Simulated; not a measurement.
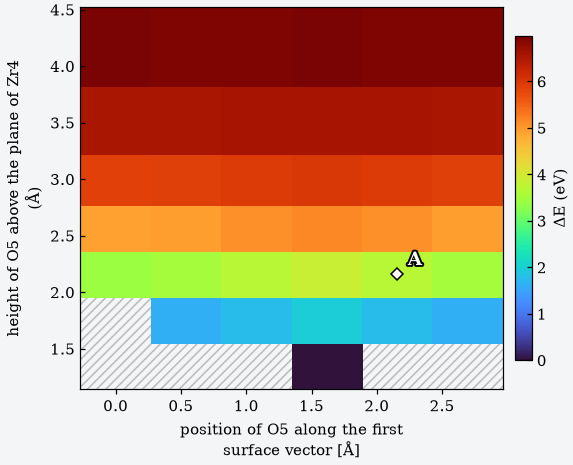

O on a Zr(001) slab cut from the P6_3/mmc phase, its upper half relaxed before the scan (4 atoms of substrate and one adsorbate in a 1 × 1 cell). O is moved along a line over the surface and along the normal, above a rigid substrate. The first coordinate is: position of O5 along the first surface vector, from above Zr4; the second: height of O5 above the plane of Zr4. Grid: 6 × 7 points; 24 points were computed and 12 follow by symmetry. At 6 points there is no value (left out of the scan, as a rule where atoms come close). Points are written as (first, second). Energies are in eV, from the lowest grid point. Energies and slopes of some neighbouring points disagree (a jump in structure or state, or too coarse a mesh). These are results of DFT PBE, scalar-relativistic, plane waves, PAW, not measurements. Settings: cutoff 420 eV, k-mesh 9×9×1, gaussian smearing 0.1 eV, spin-polarised.

In the figure: one coloured cell a grid point, hatched blanks where no value was computed, the point A.

> Is A at rest? If not, where is it pushed?

A, at (2.16 Å, 2.16 Å), is not a stationary point. The computed force is 0.47 eV for each Å towards larger values of the first coordinate and 4.1 eV for each Å towards smaller values of the second coordinate.

Run time: the run behind this (5 atoms in its input) took 50 min of wall time on one thread of Arm Neoverse V2. Command: `dft run input.yaml --threads 1 --pin off --max-ram 3072MiB --backend cpu --events-out ev --progress --plain --runs-dir out`. The host was shared, so the time is rough. The program was a development build.
